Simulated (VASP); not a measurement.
# Quasiparticle energies of Li2O in VASP

Wanted: how far GW moves the Kohn-Sham levels of Li2O. The cell is of the fluorite type, one of the forms listed for this formula. The start is a cell from a database of measured crystal structures.

Program: VASP 6.6.1. Level of theory: PBE; plane waves and PAW (O_GW, Li_GW), in the first sound run; inputs show where later runs differ. Results are calculated unless marked as measured.

## 1. The starting structure

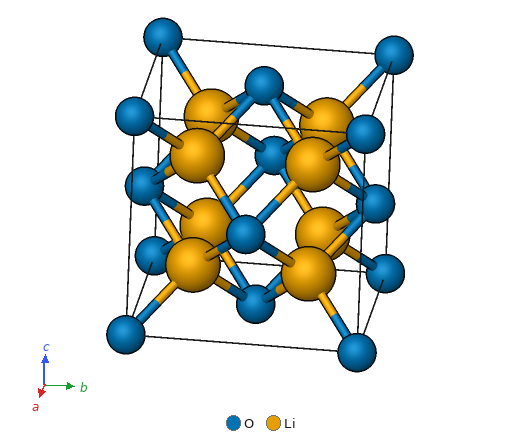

Start, viewed slightly off an axis; oxygen blue, lithium orange. This picture shows the conventional cell, with its axes. Some periodic images of atoms are drawn too.

## 2. Ground state

The orbitals come from a self-consistent PBE run with a tight EDIFF and a narrow smearing. KPOINTS_OPT adds the bands along a path, which shows whether the mesh holds the band edges.

INCAR reads:

```
SYSTEM = Li2O
PREC = Accurate
ENCUT = 440
EDIFF = 1E-08
NELM = 100
ISMEAR = 0
SIGMA = 0.01
LREAL = .FALSE.
ALGO = Normal
GGA = PE
NBANDS = 10
LORBIT = 11
LWAVE = .TRUE.
LCHARG = .FALSE.
KPAR = 8
```

POSCAR reads:

```
Li2O
1.0
    0.0000000000      2.3050000000      2.3050000000
    2.3050000000      0.0000000000      2.3050000000
    2.3050000000      2.3050000000      0.0000000000
O Li
1 2
Direct
    0.0000000000      0.0000000000      0.0000000000
    0.7500000000      0.7500000000      0.7500000000
    0.2500000000      0.2500000000      0.2500000000
```

KPOINTS reads:

```
Automatic mesh
0
Gamma
4 4 4
0 0 0
```

KPOINTS_OPT reads:

```
Line mode
12
Line-mode
Reciprocal
  0.00000000   0.00000000   0.00000000 GAMMA
  0.50000000   0.00000000   0.50000000 X

  0.50000000   0.00000000   0.50000000 X
  0.50000000   0.25000000   0.75000000 W

  0.50000000   0.25000000   0.75000000 W
  0.37500000   0.37500000   0.75000000 K

  0.37500000   0.37500000   0.75000000 K
  0.00000000   0.00000000   0.00000000 GAMMA

  0.00000000   0.00000000   0.00000000 GAMMA
  0.50000000   0.50000000   0.50000000 L

  0.50000000   0.50000000   0.50000000 L
  0.62500000   0.25000000   0.62500000 U

  0.62500000   0.25000000   0.62500000 U
  0.50000000   0.25000000   0.75000000 W

  0.50000000   0.25000000   0.75000000 W
  0.50000000   0.50000000   0.50000000 L

  0.50000000   0.50000000   0.50000000 L
  0.37500000   0.37500000   0.75000000 K

  0.62500000   0.25000000   0.62500000 U
  0.50000000   0.00000000   0.50000000 X
```

PAW data sets: O_GW and Li_GW (PBE family, release 64).

Launch:

```bash
> mpirun -np 8 vasp_std
```

Output:

```text
[banner, memory and clock lines left out]
running    8 mpi-ranks, on    1 nodes
 distrk:  each k-point on    1 cores,    8 groups
 distr:  one band on    1 cores,    1 groups

 POSCAR found type information on POSCAR O Li
 POSCAR found :  2 types and       3 ions
|                                                                             |
|           W    W    AA    RRRRR   N    N  II  N    N   GGGG   !!!           |
|           W    W   A  A   R    R  NN   N  II  NN   N  G    G  !!!           |
|           W    W  A    A  R    R  N N  N  II  N N  N  G       !!!           |
|           W WW W  AAAAAA  RRRRR   N  N N  II  N  N N  G  GGG   !            |
|           WW  WW  A    A  R   R   N   NN  II  N   NN  G    G                |
|           W    W  A    A  R    R  N    N  II  N    N   GGGG   !!!           |
|                                                                             |
|     For optimal performance we recommend to set                             |
|       NCORE = 2 up to number-of-cores-per-socket                            |
|     NCORE specifies how many cores store one orbital (NPAR=cpu/NCORE).      |
|     This setting can greatly improve the performance of VASP for DFT.       |
|     The default, NCORE=1 might be grossly inefficient on modern             |
|     multi-core architectures or massively parallel machines. Do your        |
|     Unfortunately you need to use the default for GW and RPA                |
|     calculations (for HF NCORE is supported but not extensively tested      |
|     yet).                                                                   |
|                                                                             |

 LDA part: xc-table for (Slater+PW92), standard interpolation
 POSCAR, INCAR and KPOINTS ok, starting setup
 FFT: planning ... GRIDC
 FFT: planning ... GRID_SOFT
 FFT: planning ... GRID
 WAVECAR not read
 entering main loop
       N       E                     dE             d eps       ncg     rms          rms(c)
DAV:   1     0.252447127908E+02    0.25245E+02   -0.35261E+03   160   0.623E+02
DAV:   2    -0.147091459120E+02   -0.39954E+02   -0.38158E+02   196   0.174E+02
DAV:   3    -0.159906480756E+02   -0.12815E+01   -0.12785E+01   194   0.289E+01
DAV:   4    -0.159993940179E+02   -0.87459E-02   -0.87450E-02   184   0.284E+00
DAV:   5    -0.159995379290E+02   -0.14391E-03   -0.14391E-03   202   0.313E-01    0.718E+00
DAV:   6    -0.143666562743E+02    0.16329E+01   -0.11817E+01   222   0.290E+01    0.296E+00
DAV:   7    -0.143132325583E+02    0.53424E-01   -0.20495E-01   190   0.547E+00    0.144E+00
DAV:   8    -0.143010386240E+02    0.12194E-01   -0.43393E-02   164   0.338E+00    0.243E-01
DAV:   9    -0.143006845449E+02    0.35408E-03   -0.15895E-03   204   0.541E-01    0.760E-02
DAV:  10    -0.143011313138E+02   -0.44677E-03   -0.69104E-04   164   0.181E-01    0.105E-02
DAV:  11    -0.143011349756E+02   -0.36618E-05   -0.44953E-05   176   0.518E-02    0.640E-03
DAV:  12    -0.143011345614E+02    0.41421E-06   -0.56367E-06   182   0.183E-02    0.745E-04
DAV:  13    -0.143011345429E+02    0.18479E-07   -0.96483E-08   184   0.275E-03    0.103E-04
DAV:  14    -0.143011345430E+02   -0.10817E-09   -0.32327E-09    96   0.512E-04
   1 F= -.14301135E+02 E0= -.14301135E+02  d E =-.112527E-74
 Start KPOINTS_OPT (optional k-point list driver)
k-point batch [1-8\120]
       N       E                     dE             ncg
DAV:   1    -0.765507154937E+02   -0.84079E+03      160
DAV:   2    -0.401530423094E+03   -0.32498E+03      216
DAV:   3    -0.413484946816E+03   -0.11955E+02      188
DAV:   4    -0.413584088603E+03   -0.99142E-01      196
DAV:   5    -0.413585913533E+03   -0.18249E-02      204
DAV:   6    -0.413585944625E+03   -0.31092E-04      200
DAV:   7    -0.413585945379E+03   -0.75404E-06      228
DAV:   8    -0.413585945383E+03   -0.42451E-08      170
[...]
k-point batch [113-120\120]
       N       E                     dE             ncg
DAV:   1    -0.234888753057E+03   -0.31137E+04      168
DAV:   2    -0.450432850717E+03   -0.21554E+03      206
DAV:   3    -0.457794750012E+03   -0.73619E+01      196
DAV:   4    -0.457848026959E+03   -0.53277E-01      206
DAV:   5    -0.457848679573E+03   -0.65261E-03      206
DAV:   6    -0.457848699048E+03   -0.19475E-04      226
DAV:   7    -0.457848699059E+03   -0.10776E-07      204
DAV:   8    -0.457848699058E+03    0.97430E-10      188
 writing wavefunctions
```

Run time: 2.6 s. Hardware: 8 MPI ranks of Intel Xeon Platinum 8488C (Sapphire Rapids), shared host; peak memory 1 GiB.

The logs omit lines about the potential files and the build; timing stands in the text.

From OUTCAR (step 2):

```text
ion  position               nearest neighbor table
   1  0.000  0.000  0.000-   2 2.00   3 2.00   2 2.00   2 2.00   2 2.00   3 2.00   3 2.00   3 2.00

  LATTYP: Found a face centered cubic cell.
 ALAT       =     4.6100000000

 Subroutine GETGRP returns: Found 48 space group operations
 (whereof 48 operations were pure point group operations)

The static configuration has the point symmetry O_h .

 Found      8 irreducible k-points:

   k-points           NKPTS =      8   k-points in BZ     NKDIM =      8   number of bands    NBANDS=     10

   dimension x,y,z NGX =    24 NGY =   24 NGZ =   24
   dimension x,y,z NGXF=    48 NGYF=   48 NGZF=   48

   ENCUT  =  440.0 eV  32.34 Ry    5.69 a.u.   5.58  5.58  5.58*2*pi/ulx,y,z

   NELECT =       8.0000    total number of electrons

 k-points in reciprocal lattice and weights: Automatic mesh
   0.00000000  0.00000000  0.00000000       0.016
   0.25000000  0.00000000  0.00000000       0.125
   0.50000000  0.00000000  0.00000000       0.062
   0.25000000  0.25000000  0.00000000       0.094
   0.50000000  0.25000000  0.00000000       0.375
  -0.25000000  0.25000000  0.00000000       0.188
   0.50000000  0.50000000  0.00000000       0.047
  -0.25000000  0.50000000  0.25000000       0.094

 average (electrostatic) potential at core
       1 -74.6346       2  -4.5023       3  -4.5023

 E-fermi :  -2.1146

 k-point     1 :       0.0000    0.0000    0.0000
  band No.  band energies     occupation
      1     -17.7461      2.00000
      2      -2.2428      2.00000
      3      -2.2428      2.00000
      4      -2.2428      2.00000
      5       3.0760      0.00000
      6       9.7467      0.00000
      7       9.7467      0.00000
      8       9.7467      0.00000
      9      16.8746      0.00000
    ...

 k-point     2 :       0.2500    0.0000    0.0000
  band No.  band energies     occupation
      1     -17.6240      2.00000
      2      -3.8055      2.00000
      3      -2.4784      2.00000
      4      -2.4784      2.00000
      5       4.4974      0.00000
      6       9.5508      0.00000
      7      10.2197      0.00000
      8      10.2197      0.00000
      9      14.6329      0.00000
    ...

 k-point     3 :       0.5000    0.0000    0.0000
  band No.  band energies     occupation
      1     -17.4892      2.00000
      2      -5.0311      2.00000
      3      -2.6879      2.00000
      4      -2.6879      2.00000
      5       7.0275      0.00000
      6       7.6338      0.00000
      7       9.8646      0.00000
      8       9.8646      0.00000
      9      15.6848      0.00000
    ...

  Total       -0.1062365     -0.1062365     -0.1062365      0.0000000     -0.0000000      0.0000000
  in kB       -6.9493084     -6.9493084     -6.9493084      0.0000000     -0.0000000      0.0000000
  external PRESSURE =      -6.9493084 kB  Pullay stress =       0.0000000 kB

  energy-cutoff  :      440.00
  volume of cell :       24.49
      direct lattice vectors                 reciprocal lattice vectors
     0.000000000  2.305000000  2.305000000    -0.216919740  0.216919740  0.216919740
     2.305000000  0.000000000  2.305000000     0.216919740 -0.216919740  0.216919740
     2.305000000  2.305000000  0.000000000     0.216919740  0.216919740 -0.216919740

 POSITION                                       TOTAL-FORCE (eV/Angst)
 -----------------------------------------------------------------------------------
      0.00000      0.00000      0.00000         0.000000      0.000000      0.000000
      3.45750      3.45750      3.45750        -0.000000     -0.000000      0.000000
      1.15250      1.15250      1.15250         0.000000      0.000000     -0.000000
 -----------------------------------------------------------------------------------
    total drift:                                0.000000     -0.000000     -0.000000

  FREE ENERGIE OF THE ION-ELECTRON SYSTEM (eV)
  ---------------------------------------------------
  free  energy   TOTEN  =       -14.3011345430 eV

  energy  without entropy=      -14.3011345430  energy(sigma->0) =      -14.30113454

 total charge
# of ion       s       p       d       tot
------------------------------------------
    1        1.516   3.463   0.000   4.979
    2        0.173   0.358   0.102   0.633
    3        0.173   0.358   0.102   0.633
--------------------------------------------------
tot          1.862   4.180   0.204   6.246

[... 3 further parts left out ...]
```

This step gave:

```
free energy (TOTEN)               : -14.30 eV
Fermi energy                      : -2.115 eV
pressure                          : -0.6949 GPa
least gap on mesh and path        : 4.992 eV
least direct gap on mesh and path : 5.319 eV
```

The highest empty bands on the path are converged less tightly, to about 0.1 eV. Electronic bands along the path, in eV, zero at the valence-band top; v1 is the highest filled band, c1 the lowest empty one:

| point | v3 | v2 | v1 | c1 | c2 | c3 | c4 |
| --- | --- | --- | --- | --- | --- | --- | --- |
| Γ | 0.00 | 0.00 | 0.00 | 5.32 | 11.99 | 11.99 | 11.99 |
| X | -1.61 | -1.39 | -1.39 | 4.99 | 13.62 | 13.62 | 14.81 |
| W | -1.83 | -1.50 | -1.50 | 7.20 | 10.49 | 14.18 | 14.18 |
| K | -2.03 | -1.52 | -1.09 | 6.58 | 11.67 | 13.38 | 14.40 |
| Γ | 0.00 | 0.00 | 0.00 | 5.32 | 11.99 | 11.99 | 11.99 |
| L | -2.79 | -0.45 | -0.45 | 9.27 | 9.88 | 12.11 | 12.11 |
| U | -2.03 | -1.52 | -1.09 | 6.58 | 11.67 | 13.38 | 14.40 |
| W | -1.83 | -1.50 | -1.50 | 7.20 | 10.49 | 14.18 | 14.18 |
| L | -2.79 | -0.45 | -0.45 | 9.27 | 9.88 | 12.11 | 12.11 |
| K | -2.03 | -1.52 | -1.09 | 6.58 | 11.67 | 13.38 | 14.40 |
| jump to U | -2.03 | -1.52 | -1.09 | 6.58 | 11.67 | 13.38 | 14.40 |
| X | -1.61 | -1.39 | -1.39 | 4.99 | 13.62 | 13.62 | 14.81 |

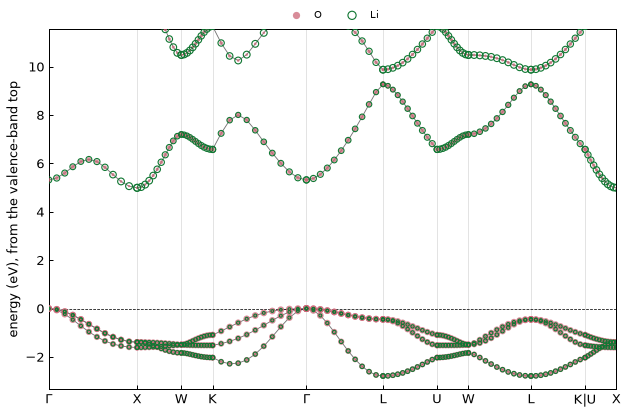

Electronic bands along the path; dots are coloured as in the legend, and their area grows with the weight.

The cell has a gap of 4.99 eV on mesh and path.

## 3. Empty bands, functional PBE

ALGO = Exact makes the empty bands from the converged ground state in one step. LOPTICS writes the k-derivatives of the orbitals (WAVEDER), which give the long-wavelength limit of the screening.

INCAR reads:

```
SYSTEM = Li2O
PREC = Accurate
ENCUT = 440
ISMEAR = 0
SIGMA = 0.01
LREAL = .FALSE.
GGA = PE
NBANDS = 160
ALGO = Exact
NELM = 1
LWAVE = .TRUE.
LCHARG = .FALSE.
LOPTICS = .TRUE.
NEDOS = 1000
CSHIFT = 0.1
```

POSCAR is that of step 2.

KPOINTS is that of step 2.

Launch:

```bash
> mpirun -np 8 vasp_std
```

Output:

```text
[banner, memory and clock lines left out]
running    8 mpi-ranks, on    1 nodes
 distrk:  each k-point on    8 cores,    1 groups
 distr:  one band on    1 cores,    8 groups

 POSCAR found type information on POSCAR O Li
 POSCAR found :  2 types and       3 ions
 [... a notice as in an earlier step ...]

 LDA part: xc-table for (Slater+PW92), standard interpolation
 found WAVECAR, reading the header
  number of bands has changed, file:    10 present:   160
  trying to continue reading WAVECAR, but it might fail
 POSCAR, INCAR and KPOINTS ok, starting setup
 FFT: planning ... GRIDC
 FFT: planning ... GRID_SOFT
 FFT: planning ... GRID
 reading WAVECAR
 random initialization beyond band           10
 the WAVECAR file was read successfully
 initial charge from wavefunction
 entering main loop
       N       E                     dE             d eps       ncg     rms          rms(c)
DIA:   1    -0.143011345437E+02   -0.14301E+02    0.00000E+00     0   0.000E+00
   1 F= -.14301135E+02 E0= -.14301135E+02  d E =-.189756E-81
 writing wavefunctions
 optical routines
 imaginary and real dielectric function
 recalculating local potential from charge density
 direction            1
 direction            2
 direction            3
```

The job ended after 1.8 s (8 MPI ranks; peak memory 0.9 GiB; 9.4 s of CPU time).

Parts of OUTCAR (step 3):

```text
The static configuration has the point symmetry O_h .

 Found      8 irreducible k-points:

   k-points           NKPTS =      8   k-points in BZ     NKDIM =      8   number of bands    NBANDS=    160

   NELECT =       8.0000    total number of electrons

 E-fermi :  -2.1087

 k-point     1 :       0.0000    0.0000    0.0000
  band No.  band energies     occupation
      1     -17.7462      2.00000
      2      -2.2428      2.00000
      3      -2.2428      2.00000
      4      -2.2428      2.00000
      5       3.0760      0.00000
      6       9.7467      0.00000
      7       9.7467      0.00000
      8       9.7467      0.00000
      9      16.8747      0.00000
    ...

 k-point     2 :       0.2500    0.0000    0.0000
  band No.  band energies     occupation
      1     -17.6240      2.00000
      2      -3.8055      2.00000
      3      -2.4785      2.00000
      4      -2.4785      2.00000
      5       4.4974      0.00000
      6       9.5508      0.00000
      7      10.2197      0.00000
      8      10.2197      0.00000
      9      14.6329      0.00000
    ...

  Total       -0.1054739     -0.1054739     -0.1054739     -0.0000000      0.0000000     -0.0000000
  in kB       -6.8994260     -6.8994260     -6.8994260     -0.0000000      0.0000000     -0.0000000
  external PRESSURE =      -6.8994260 kB  Pullay stress =       0.0000000 kB

 POSITION                                       TOTAL-FORCE (eV/Angst)
 -----------------------------------------------------------------------------------
      0.00000      0.00000      0.00000        -0.000000      0.000000      0.000000
      3.45750      3.45750      3.45750        -0.000000     -0.000000     -0.000000
      1.15250      1.15250      1.15250         0.000000      0.000000      0.000000
 -----------------------------------------------------------------------------------
    total drift:                                0.000000     -0.000000     -0.000000

  FREE ENERGIE OF THE ION-ELECTRON SYSTEM (eV)
  ---------------------------------------------------
  free  energy   TOTEN  =       -14.3011345437 eV

  energy  without entropy=      -14.3011345437  energy(sigma->0) =      -14.30113454

 plasma frequency squared (from intraband transitions) (eV^2)
  --------------------------------------------------------------------------------------
       0.000      -0.000       0.000
      -0.000       0.000      -0.000
       0.000      -0.000       0.000

[... 7 parts as in an earlier step ...]

[... 5 further parts left out ...]
```

WAVECAR now holds 160 bands for 8 electrons. Its independent-particle dielectric tensor has xx, yy, zz = 3.0, 3.0, 3.0 on this mesh, which isn't tested for convergence in mesh or bands and lacks local fields.

(Part 1 of 5 ends here.)

[Lines on the potential files, build, host, timing and source positions are cut from VASP's logs without a mark.]

[Logs are printed without paths, hosts, clocks, repeated set-up lines and the standing remarks that a program may print on its own settings, such as how far it seeks lower states.]

[Hosts, paths, dates, database ids (printed as entryN), source tags and the programs' standing remarks are cut or masked in the printed files.]

[Pressures printed for these runs are not shown converged in the cutoff: they can be off by several GPa and have the wrong sign.]

[In band tables of VASP the shares of atoms and orbitals are scaled to a sum of 1 inside the atoms' spheres.]
